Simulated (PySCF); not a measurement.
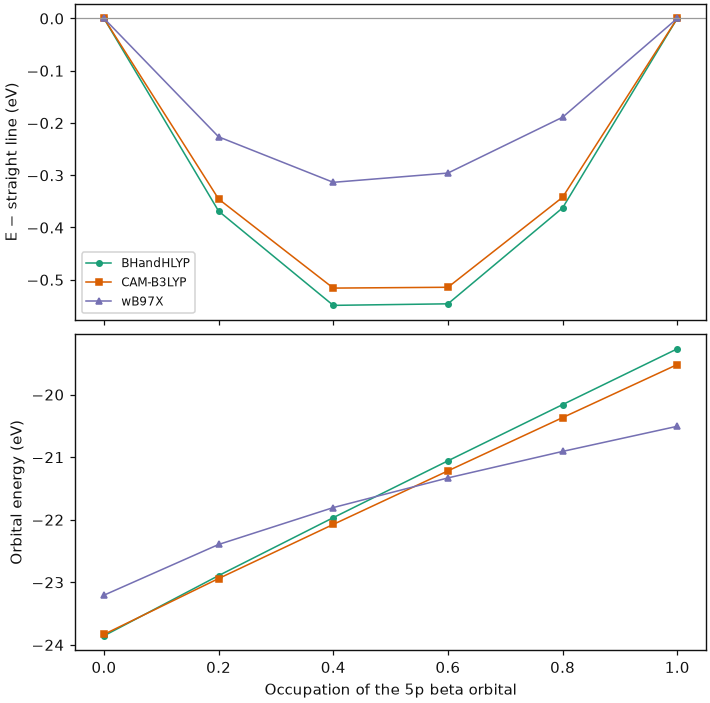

One 5p beta orbital of Xe⁺ ([Kr] 4d¹⁰ 5s² 5p⁵) is emptied in steps. The plot gives the energy less the straight line between the integer ends; the lower panel gives the orbital energy. PySCF, jorge-DZP-DKH, spin-free X2C-1e, unrestricted single determinants, no spin-orbit coupling.

**Describe the curvature of each method.**

BHandHLYP: convex (delocalisation error), largest departure −0.55 eV, removal energy 21.53 eV, orbital energy from −19.3 eV when full to −23.9 eV when empty; CAM-B3LYP: convex (delocalisation error), largest departure −0.52 eV, removal energy 21.66 eV, orbital energy from −19.5 eV when full to −23.8 eV when empty; wB97X: convex (delocalisation error), largest departure −0.31 eV, removal energy 21.65 eV, orbital energy from −20.5 eV when full to −23.2 eV when empty. The NIST semi-empirical removal energy is 20.98 eV. The exact energy is a straight line between whole electron numbers.
